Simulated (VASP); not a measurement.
# Band structure of MoS₂, by element

MoS₂ (space group P6₃/mmc, No. 194), with a = 3.169 Å and c = 12.324 Å. Computed with TB-mBJ and spin–orbit coupling in VASP (7 × 7 × 2 k-points). The size of the dots shows how much of each state lies on each element, as shares of the weight projected on atoms.

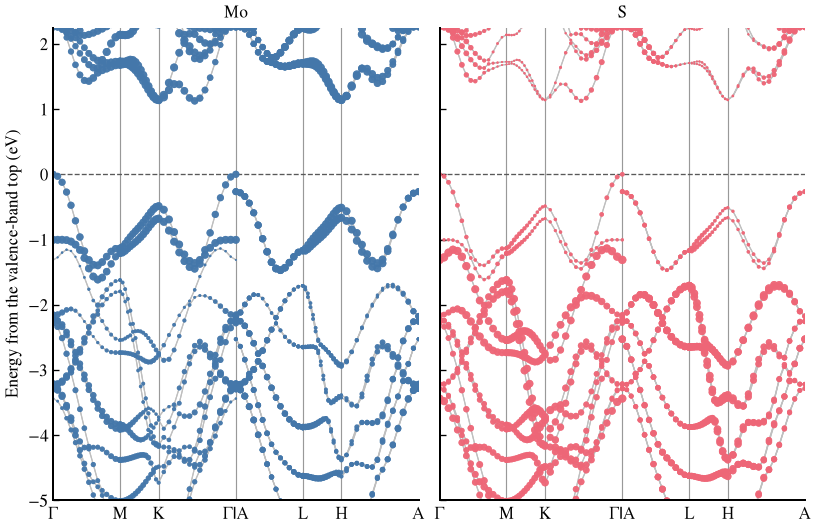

At the valence-band top, at Γ, 71 % of the weight lies on Mo and 29 % on S. At the conduction-band bottom, between K and Γ (about 47 % of the way from K), 75 % of the weight lies on Mo and 25 % on S. Along this path the valence-band top lies at Γ and the conduction-band bottom between K and Γ (about 47 % of the way from K). That makes an indirect gap of 1.12 eV. Vertical transitions start at 1.63 eV, at K. Another minimum, at K and H, lies only 13 meV higher.

Cost of the run (VASP, SCF and bands, TB-mBJ, spin-orbit, MoS2, 6 atoms, k-mesh 7×7×2, cutoff 400 eV): 4.2 min of wall time on 8 MPI ranks of Intel Xeon 6975P-C (Granite Rapids), shared host.
